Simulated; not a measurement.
# CHBe (doublet): PBE, r2SCAN, PBE0, B3LYP over a scan of the angle Be2–C1–H3, 6-31G

Aim: run CHBe (doublet) with these functionals over a scan of the angle Be2–C1–H3, and hold them against the top wave-function level at the same points.

Method: 6-31G, all electrons in the functionals; program: unnamed code, Gaussian basis.

Plan: PBE, r2SCAN, PBE0, B3LYP, at 70.1°; 90.5°; 105.5°; 120.3°; 143.4°; 155.1°; 180.0°.

27 further runs of the same task are left out: 15 for a known fault of the program, 12 that didn't finish.

## 1. What is computed

The geometry derives from a PBE0/def2-TZVP stationary point (not a proven minimum). One angle is set to the value named; bond lengths are kept.

3 atoms, charge 0, spin multiplicity 2.

Atoms are counted from 1 here; the program's logs count them from 0.

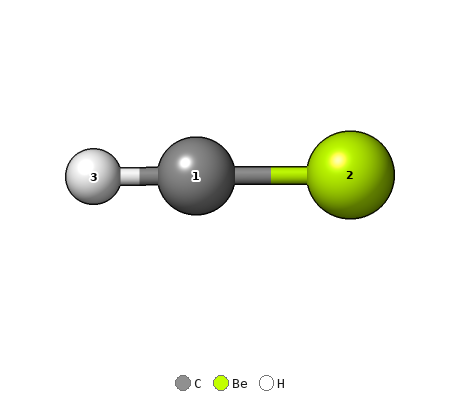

The structure; carbon grey, beryllium green, hydrogen white; atoms are numbered from 1 in the order of the file.

No dispersion term is added. B3LYP takes the VWN-RPA correlation.

The geometry shown and the zero of energy belong to the point 180.0°. The yardstick, FCI, and other wave-function levels (R restricted, U unrestricted, valence and pair active spaces) come from earlier runs.

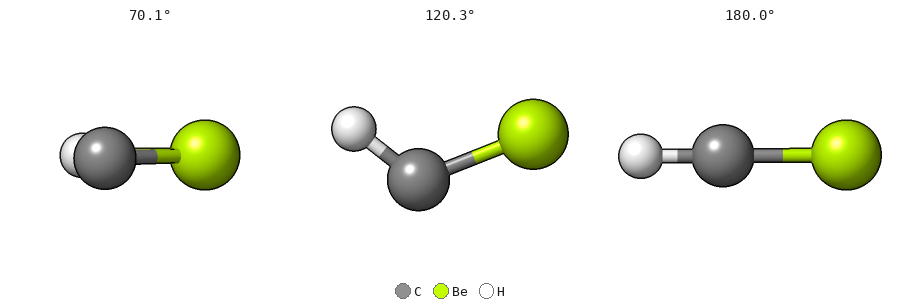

Three points of the scan; sticks are drawn by distance.

## 2. PBE, 70.1°

The input, in.yaml:

```yaml
crystal:
  periodic: [false, false, false]
  atoms:
    - {symbol: C, position_ang: [-0.584438, 0.000000, 0.353146]}
    - {symbol: Be, position_ang: [0.745216, 0.000000, -0.579618]}
    - {symbol: H, position_ang: [0.301097, 0.000000, 0.974356]}
basis:
  gaussian: {orbitals: 6-31G}
magnetization: {spin_polarized: true, initial_magnetization: 1}
hamiltonian: {xc: {name: PBE}}
output: {orbitals: {seedname: orbitals}}
```

Run with:

```sh
$ dft run in.yaml --threads 1 --pin off --events-out ev --progress --plain --max-ram 2393MiB
```

The program printed, cut to the lines that bear on the results:

```text
Functional definition: PBE
  name "PBE"
  cite "Perdew, Burke & Ernzerhof, Phys. Rev. Lett. 77, 3865 (1996) doi:10.1103/PhysRevLett.77.3865"
  parent pbe
[...]
284 factors; integrals over basis functions are off by at most 2.7e-4 eV
[...]
mean field -1445.38289067 eV, -53.1168415166 hartree, gradient 3.9e-5 eV, S^2 1.235162; 10 other end points of the search recorded, 0 dependent functions left out
reference -1445.38291680 eV, -53.1168424767 hartree; 6, 5 occupied and 14, 15 virtual orbitals, 284 factors
Total energy: -1445.38291680 eV, -53.1168424767 hartree
```

Run time: 0.6 s. Hardware: 1 thread of AMD EPYC 9B45, shared host.

From the report: ⟨S²⟩ of the determinant 1.235 (pure doublet: 0.75).

## 3. PBE, 90.5°

The input, in.yaml:

```yaml
crystal:
  periodic: [false, false, false]
  atoms:
    - {symbol: C, position_ang: [-0.502598, 0.000000, 0.436711]}
    - {symbol: Be, position_ang: [0.640862, 0.000000, -0.716773]}
    - {symbol: H, position_ang: [0.258934, 0.000000, 1.204918]}
basis:
  gaussian: {orbitals: 6-31G}
magnetization: {spin_polarized: true, initial_magnetization: 1}
hamiltonian: {xc: {name: PBE}}
output: {orbitals: {seedname: orbitals}}
```

Same command.

The program printed, cut to the lines that bear on the results:

```text
Functional definition: PBE
  name "PBE"
  cite "Perdew, Burke & Ernzerhof, Phys. Rev. Lett. 77, 3865 (1996) doi:10.1103/PhysRevLett.77.3865"
  parent pbe
[...]
284 factors; integrals over basis functions are off by at most 2.8e-4 eV
[...]
mean field -1445.86270190 eV, -53.1344742539 hartree, gradient 4.0e-5 eV, S^2 1.315161; 8 other end points of the search recorded, 0 dependent functions left out
reference -1445.86272772 eV, -53.1344752028 hartree; 6, 5 occupied and 14, 15 virtual orbitals, 284 factors
Total energy: -1445.86272772 eV, -53.1344752028 hartree
```

It took 0.54 s on 1 thread of AMD EPYC 9B45, shared host.

From the report: ⟨S²⟩ of the determinant 1.315 (pure doublet: 0.75). The determinant is far from a pure spin state, so its energy mixes those of several spin states (harmless only where they are near-degenerate, as at dissociation).

## 4. PBE, 105.5°

The input, in.yaml:

```yaml
crystal:
  periodic: [false, false, false]
  atoms:
    - {symbol: C, position_ang: [-0.432121, 0.000000, 0.489481]}
    - {symbol: Be, position_ang: [0.550997, 0.000000, -0.803385]}
    - {symbol: H, position_ang: [0.222625, 0.000000, 1.350517]}
basis:
  gaussian: {orbitals: 6-31G}
magnetization: {spin_polarized: true, initial_magnetization: 1}
hamiltonian: {xc: {name: PBE}}
output: {orbitals: {seedname: orbitals}}
```

The command is unchanged.

The program printed, cut to the lines that bear on the results:

```text
Functional definition: PBE
  name "PBE"
  cite "Perdew, Burke & Ernzerhof, Phys. Rev. Lett. 77, 3865 (1996) doi:10.1103/PhysRevLett.77.3865"
  parent pbe
[...]
284 factors; integrals over basis functions are off by at most 2.7e-4 eV
[...]
mean field -1446.12635463 eV, -53.1441633129 hartree, gradient 1.7e-5 eV, S^2 1.403765; 8 other end points of the search recorded, 0 dependent functions left out
reference -1446.12638038 eV, -53.1441642594 hartree; 6, 5 occupied and 14, 15 virtual orbitals, 284 factors
Total energy: -1446.12638038 eV, -53.1441642594 hartree
```

Wall time 0.57 s (1 thread of AMD EPYC 9B45, shared host).

From the report: ⟨S²⟩ of the determinant 1.404 (pure doublet: 0.75). The determinant is far from a pure spin state, so its energy mixes those of several spin states (harmless only where they are near-degenerate, as at dissociation).

## 5. PBE, 120.3°

The input, in.yaml:

```yaml
crystal:
  periodic: [false, false, false]
  atoms:
    - {symbol: C, position_ang: [-0.355332, 0.000000, 0.533344]}
    - {symbol: Be, position_ang: [0.453083, 0.000000, -0.875376]}
    - {symbol: H, position_ang: [0.183064, 0.000000, 1.471536]}
basis:
  gaussian: {orbitals: 6-31G}
magnetization: {spin_polarized: true, initial_magnetization: 1}
hamiltonian: {xc: {name: PBE}}
output: {orbitals: {seedname: orbitals}}
```

The command is unchanged.

The program printed, cut to the lines that bear on the results:

```text
Functional definition: PBE
  name "PBE"
  cite "Perdew, Burke & Ernzerhof, Phys. Rev. Lett. 77, 3865 (1996) doi:10.1103/PhysRevLett.77.3865"
  parent pbe
[...]
284 factors; integrals over basis functions are off by at most 2.7e-4 eV
[...]
mean field -1446.31262794 eV, -53.1510087309 hartree, gradient 3.0e-5 eV, S^2 1.493593; 7 other end points of the search recorded, 0 dependent functions left out
reference -1446.31265342 eV, -53.1510096672 hartree; 6, 5 occupied and 14, 15 virtual orbitals, 284 factors
Total energy: -1446.31265342 eV, -53.1510096672 hartree
```

Run time: 0.57 s. Hardware: 1 thread of AMD EPYC 9B45, shared host.

From the report: ⟨S²⟩ of the determinant 1.494 (pure doublet: 0.75). The determinant is far from a pure spin state, so its energy mixes those of several spin states (harmless only where they are near-degenerate, as at dissociation).

## 6. PBE, 143.4°

The input, in.yaml:

```yaml
crystal:
  periodic: [false, false, false]
  atoms:
    - {symbol: C, position_ang: [-0.224160, 0.000000, 0.583825]}
    - {symbol: Be, position_ang: [0.285826, 0.000000, -0.958232]}
    - {symbol: H, position_ang: [0.115485, 0.000000, 1.610819]}
basis:
  gaussian: {orbitals: 6-31G}
magnetization: {spin_polarized: true, initial_magnetization: 1}
hamiltonian: {xc: {name: PBE}}
output: {orbitals: {seedname: orbitals}}
```

The command is unchanged.

The program printed, cut to the lines that bear on the results:

```text
Functional definition: PBE
  name "PBE"
  cite "Perdew, Burke & Ernzerhof, Phys. Rev. Lett. 77, 3865 (1996) doi:10.1103/PhysRevLett.77.3865"
  parent pbe
[...]
284 factors; integrals over basis functions are off by at most 2.6e-4 eV
[...]
mean field -1446.46779315 eV, -53.1567109472 hartree, gradient 9.7e-6 eV, S^2 1.626929; 8 other end points of the search recorded, 0 dependent functions left out
reference -1446.46781830 eV, -53.1567118713 hartree; 6, 5 occupied and 14, 15 virtual orbitals, 284 factors
Total energy: -1446.46781830 eV, -53.1567118713 hartree
```

Wall time 0.78 s (1 thread of AMD EPYC 9B45, shared host).

From the report: ⟨S²⟩ of the determinant 1.627 (pure doublet: 0.75). The determinant is far from a pure spin state, so its energy mixes those of several spin states (harmless only where they are near-degenerate, as at dissociation).

## 7. PBE, 155.1°

The input, in.yaml:

```yaml
crystal:
  periodic: [false, false, false]
  atoms:
    - {symbol: C, position_ang: [-0.194453, 0.000000, 0.176581]}
    - {symbol: Be, position_ang: [0.155705, 0.000000, -1.409425]}
    - {symbol: H, position_ang: [0.038748, 0.000000, 1.232844]}
basis:
  gaussian: {orbitals: 6-31G}
magnetization: {spin_polarized: true, initial_magnetization: 1}
hamiltonian: {xc: {name: PBE}}
output: {orbitals: {seedname: orbitals}}
```

Launched as before.

The program printed, cut to the lines that bear on the results:

```text
Functional definition: PBE
  name "PBE"
  cite "Perdew, Burke & Ernzerhof, Phys. Rev. Lett. 77, 3865 (1996) doi:10.1103/PhysRevLett.77.3865"
  parent pbe
[...]
284 factors; integrals over basis functions are off by at most 2.5e-4 eV
[...]
mean field -1446.50093030 eV, -53.1579287148 hartree, gradient 3.3e-5 eV, S^2 1.685877; 14 other end points of the search recorded, 0 dependent functions left out
reference -1446.50095515 eV, -53.1579296283 hartree; 6, 5 occupied and 14, 15 virtual orbitals, 284 factors
Total energy: -1446.50095515 eV, -53.1579296283 hartree
```

Run time: 0.96 s. Hardware: 1 thread of AMD EPYC 9B45, shared host.

From the report: ⟨S²⟩ of the determinant 1.686 (pure doublet: 0.75). The determinant is far from a pure spin state, so its energy mixes those of several spin states (harmless only where they are near-degenerate, as at dissociation).

## 8. PBE, 180.0°

The input, in.yaml:

```yaml
crystal:
  periodic: [false, false, false]
  atoms:
    - {symbol: C, position_ang: [0.000000, 0.000000, 0.180833]}
    - {symbol: Be, position_ang: [0.000000, 0.000000, -1.443367]}
    - {symbol: H, position_ang: [0.000000, 0.000000, 1.262533]}
basis:
  gaussian: {orbitals: 6-31G}
magnetization: {spin_polarized: true, initial_magnetization: 1}
hamiltonian: {xc: {name: PBE}}
output: {orbitals: {seedname: orbitals}}
```

Launched as before.

The program printed, cut to the lines that bear on the results:

```text
Functional definition: PBE
  name "PBE"
  cite "Perdew, Burke & Ernzerhof, Phys. Rev. Lett. 77, 3865 (1996) doi:10.1103/PhysRevLett.77.3865"
  parent pbe
[...]
284 factors; integrals over basis functions are off by at most 2.3e-4 eV
[...]
mean field -1446.52064798 eV, -53.1586533264 hartree, gradient 1.1e-5 eV, S^2 1.754781; 8 other end points of the search recorded, 0 dependent functions left out
reference -1446.52067352 eV, -53.1586542648 hartree; 6, 5 occupied and 14, 15 virtual orbitals, 284 factors
Total energy: -1446.52067352 eV, -53.1586542648 hartree
```

It took 0.9 s on 1 thread of AMD EPYC 9B45, shared host.

From the report: ⟨S²⟩ of the determinant 1.755 (pure doublet: 0.75). The determinant is far from a pure spin state, so its energy mixes those of several spin states (harmless only where they are near-degenerate, as at dissociation).

## 9. r2SCAN, 70.1°

The input, in.yaml:

```yaml
crystal:
  periodic: [false, false, false]
  atoms:
    - {symbol: C, position_ang: [-0.584438, 0.000000, 0.353146]}
    - {symbol: Be, position_ang: [0.745216, 0.000000, -0.579618]}
    - {symbol: H, position_ang: [0.301097, 0.000000, 0.974356]}
basis:
  gaussian: {orbitals: 6-31G}
magnetization: {spin_polarized: true, initial_magnetization: 1}
hamiltonian: {xc: {name: r2SCAN}}
```

The command is unchanged.

The program printed, cut to the lines that bear on the results:

```text
Functional definition: r2SCAN
  name "r2SCAN"
  cite "Furness, Kaplan, Ning, Perdew & Sun, J. Phys. Chem. Lett. 11, 8208 (2020) doi:10.1021/acs.jpclett.0c02405"
  cite "Furness, Kaplan, Ning, Perdew & Sun, J. Phys. Chem. Lett. 11, 9248 (2020) doi:10.1021/acs.jpclett.0c03077"
  parent r2scan
[...]
284 factors; integrals over basis functions are off by at most 2.7e-4 eV
[...]
mean field -1446.86655230 eV, -53.1713650757 hartree, gradient 8.2e-6 eV, S^2 1.465373; 3 other end points of the search recorded, 0 dependent functions left out
reference -1446.86656091 eV, -53.1713653921 hartree; 6, 5 occupied and 14, 15 virtual orbitals, 284 factors
Total energy: -1446.86656091 eV, -53.1713653921 hartree
```

It took 0.72 s on 1 thread of AMD EPYC 9B45, shared host.

From the report: ⟨S²⟩ of the determinant 1.465 (pure doublet: 0.75). The determinant is far from a pure spin state, so its energy mixes those of several spin states (harmless only where they are near-degenerate, as at dissociation).

## 10. r2SCAN, 90.5°

The input, in.yaml:

```yaml
crystal:
  periodic: [false, false, false]
  atoms:
    - {symbol: C, position_ang: [-0.502598, 0.000000, 0.436711]}
    - {symbol: Be, position_ang: [0.640862, 0.000000, -0.716773]}
    - {symbol: H, position_ang: [0.258934, 0.000000, 1.204918]}
basis:
  gaussian: {orbitals: 6-31G}
magnetization: {spin_polarized: true, initial_magnetization: 1}
hamiltonian: {xc: {name: r2SCAN}}
```

The command is unchanged.

The program printed, cut to the lines that bear on the results:

```text
Functional definition: r2SCAN
  name "r2SCAN"
  cite "Furness, Kaplan, Ning, Perdew & Sun, J. Phys. Chem. Lett. 11, 8208 (2020) doi:10.1021/acs.jpclett.0c02405"
  cite "Furness, Kaplan, Ning, Perdew & Sun, J. Phys. Chem. Lett. 11, 9248 (2020) doi:10.1021/acs.jpclett.0c03077"
  parent r2scan
[...]
284 factors; integrals over basis functions are off by at most 2.8e-4 eV
[...]
mean field -1447.38060845 eV, -53.1902562909 hartree, gradient 1.3e-5 eV, S^2 1.516242; 5 other end points of the search recorded, 0 dependent functions left out
reference -1447.38061719 eV, -53.1902566119 hartree; 6, 5 occupied and 14, 15 virtual orbitals, 284 factors
Total energy: -1447.38061719 eV, -53.1902566119 hartree
```

Wall time 1.2 s (1 thread of AMD EPYC 9B45, shared host).

From the report: ⟨S²⟩ of the determinant 1.516 (pure doublet: 0.75). The determinant is far from a pure spin state, so its energy mixes those of several spin states (harmless only where they are near-degenerate, as at dissociation).

## 11. r2SCAN, 105.5°

The input, in.yaml:

```yaml
crystal:
  periodic: [false, false, false]
  atoms:
    - {symbol: C, position_ang: [-0.432121, 0.000000, 0.489481]}
    - {symbol: Be, position_ang: [0.550997, 0.000000, -0.803385]}
    - {symbol: H, position_ang: [0.222625, 0.000000, 1.350517]}
basis:
  gaussian: {orbitals: 6-31G}
magnetization: {spin_polarized: true, initial_magnetization: 1}
hamiltonian: {xc: {name: r2SCAN}}
output: {forces: true}
```

The command is unchanged.

The program printed:

```text
Functional definition: r2SCAN
  name "r2SCAN"
  cite "Furness, Kaplan, Ning, Perdew & Sun, J. Phys. Chem. Lett. 11, 8208 (2020) doi:10.1021/acs.jpclett.0c02405"
  cite "Furness, Kaplan, Ning, Perdew & Sun, J. Phys. Chem. Lett. 11, 9248 (2020) doi:10.1021/acs.jpclett.0c03077"
  parent r2scan
  parameter k0 = 0.174
  parameter k1 = 0.065
  parameter a1 = 4.9479
  exchange = r2scan_x(k0 = k0, k1 = k1, a1 = a1)
  correlation = r2scan_c
284 factors; integrals over basis functions are off by at most 2.7e-4 eV
mean field evaluation 1: about -1437.9683 eV, gradient 3.4e1 eV
mean field evaluation 2: about -1387.5502 eV, gradient 7.0e1 eV
mean field evaluation 4: about -1443.6378 eV, gradient 1.9e1 eV
mean field evaluation 8: about -1447.0804 eV, gradient 4.0e0 eV
mean field evaluation 16: about -1447.6759 eV, gradient 6.7e-6 eV
mean field evaluation 32: about -1447.3084 eV, gradient 4.1e0 eV
mean field -1447.67585761 eV, -53.2011064973 hartree, gradient 2.7e-5 eV, S^2 1.568342; 6 other end points of the search recorded, 0 dependent functions left out
the calculation of the forces begins
reference -1447.67586646 eV, -53.2011068224 hartree; 6, 5 occupied and 14, 15 virtual orbitals, 284 factors
Total energy: -1447.67586646 eV, -53.2011068224 hartree
Atom 0 at    -0.432121     0.000000     0.489481 Å, force    -0.118672     0.000000    -0.312916 eV/Å
Atom 1 at     0.550997     0.000000    -0.803385 Å, force     0.129950    -0.000000    -1.165164 eV/Å
Atom 2 at     0.222625     0.000000     1.350517 Å, force    -0.011278    -0.000000     1.478080 eV/Å
Dipole moment:     0.113917     0.000000    -0.050613 e Å
```

It took 1.1 s on 1 thread of AMD EPYC 9B45, shared host.

From the report: ⟨S²⟩ of the determinant 1.568 (pure doublet: 0.75). The determinant is far from a pure spin state, so its energy mixes those of several spin states (harmless only where they are near-degenerate, as at dissociation).

## 12. r2SCAN, 120.3°

The input, in.yaml:

```yaml
crystal:
  periodic: [false, false, false]
  atoms:
    - {symbol: C, position_ang: [-0.355332, 0.000000, 0.533344]}
    - {symbol: Be, position_ang: [0.453083, 0.000000, -0.875376]}
    - {symbol: H, position_ang: [0.183064, 0.000000, 1.471536]}
basis:
  gaussian: {orbitals: 6-31G}
magnetization: {spin_polarized: true, initial_magnetization: 1}
hamiltonian: {xc: {name: r2SCAN}}
```

The command is unchanged.

The program printed, cut to the lines that bear on the results:

```text
Functional definition: r2SCAN
  name "r2SCAN"
  cite "Furness, Kaplan, Ning, Perdew & Sun, J. Phys. Chem. Lett. 11, 8208 (2020) doi:10.1021/acs.jpclett.0c02405"
  cite "Furness, Kaplan, Ning, Perdew & Sun, J. Phys. Chem. Lett. 11, 9248 (2020) doi:10.1021/acs.jpclett.0c03077"
  parent r2scan
[...]
284 factors; integrals over basis functions are off by at most 2.7e-4 eV
[...]
mean field -1447.88680120 eV, -53.2088585310 hartree, gradient 1.6e-5 eV, S^2 1.621187; 8 other end points of the search recorded, 0 dependent functions left out
reference -1447.88681006 eV, -53.2088588569 hartree; 6, 5 occupied and 14, 15 virtual orbitals, 284 factors
Total energy: -1447.88681006 eV, -53.2088588569 hartree
```

Wall time 1.1 s (1 thread of AMD EPYC 9B45, shared host).

From the report: ⟨S²⟩ of the determinant 1.621 (pure doublet: 0.75). The determinant is far from a pure spin state, so its energy mixes those of several spin states (harmless only where they are near-degenerate, as at dissociation).

(Continued in part 2 of 3.)
